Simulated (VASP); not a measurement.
## YAlNi: energy above the lowest point against volume scale, fitted and tested on a withheld row

System: YAlNi, 3 Y, 3 Al and 3 Ni in the cell, space group P-62m. From the study “YAlNi with SCAN: from relaxation to properties”.

Method: SCAN, spin-polarised from a ferromagnetic start; plane waves and PAW (Y_sv, Al, Ni) (VASP 6.6.1). Settings shared by all rows: PAW datasets (Y_sv, Al, Ni), PAW release PBE 64, 4×4×6 k-mesh, ENCUT 400 eV, ISMEAR 1, SIGMA 0.2 eV, starting moments 0 0 0 0 0 0 1 1 1 μB. Spin-orbit coupling is left out; it would split some degenerate bands. The k-sampling is coarse for a metal, so the Fermi level, moments, pressures and the shape of the cell carry errors. Only the typed magnetic starts were tried, so the magnetic ground state may differ and with it the other results. No search among competing phases was made, and a listed structure need not be the one stable at ambient conditions. All values are for a static lattice at zero temperature.

The table, with one value held back:

| volume scale | energy above the lowest point (meV/atom) |
| --- | --- |
| 0.94 | 24.29 |
| 0.96 | 10.74 |
| 0.98 | 2.79 |
| 1 | 0.00 |
| 1.02 | ? |
| 1.04 | 8.09 |
| 1.06 | 17.91 |

**Question.** Fit the rows given and predict the energy above the lowest point at volume scale = 1.02.

**Law.** Energy against volume follows the Birch–Murnaghan form, which is a polynomial in the Eulerian strain: third order, a cubic in t = (V/1)^(−2/3) − 1. In symbols, E = c0 + c1 t + c2 t² + c3 t³, with energy above the lowest point in meV/atom.

**Fit.** Least squares on 6 rows gives c0 = 0.045463, c1 = 25.9732, c2 = 13031.9 and c3 = 754.783.

| volume scale | t | computed | fit | computed − fit |
| --- | --- | --- | --- | --- |
| 0.94 | 0.042113 | 24.29 | 24.308 | -0.018 |
| 0.96 | 0.027588 | 10.74 | 10.697 | 0.043 |
| 0.98 | 0.01356 | 2.79 | 2.796 | -0.006 |
| 1 | 0 | 0.00 | 0.045 | -0.045 |
| 1.04 | -0.025808 | 8.09 | 8.042 | 0.048 |
| 1.06 | -0.038101 | 17.91 | 17.932 | -0.022 |

The slope vanishes at t = -9.97e-4, so the minimum lies at V = 1 × (1 + t)^(−3/2) = 1.001.

Shape and fractional positions are held, so this modulus can lie above that of a cell free to relax.

**Prediction.** At volume scale = 1.02, t = -0.013115, so the law predicts 1.945 meV/atom. The computed value is 1.92 meV/atom, 0.025 below the prediction. The row lies between fitted rows, so this is an interpolation. The miss is smaller than the rms residual of the fit, 0.034.

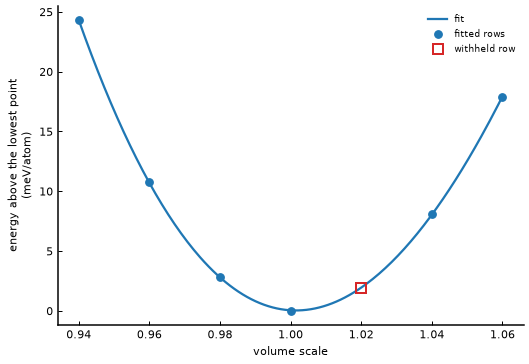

The rows, the fitted law and the withheld row.

Measured cost of this study's runs, whether or not they are used above (VASP, SCF, SCAN, spin-polarised, YAlNi, 9 atoms, k-mesh 4×4×6, cutoff 400 eV): 7 runs, 1.8 to 2.6 min each, on 8 MPI ranks of AMD EPYC 9R45 (Zen 5), shared host.

[Hosts, paths, dates, database ids (printed as entryN), source tags and the programs' standing remarks are cut or masked in the printed files.]

[A measured line is paired with the nearest computed mode of its activity, which favours agreement.]

[In band tables of VASP the shares of atoms and orbitals are scaled to a sum of 1 inside the atoms' spheres.]
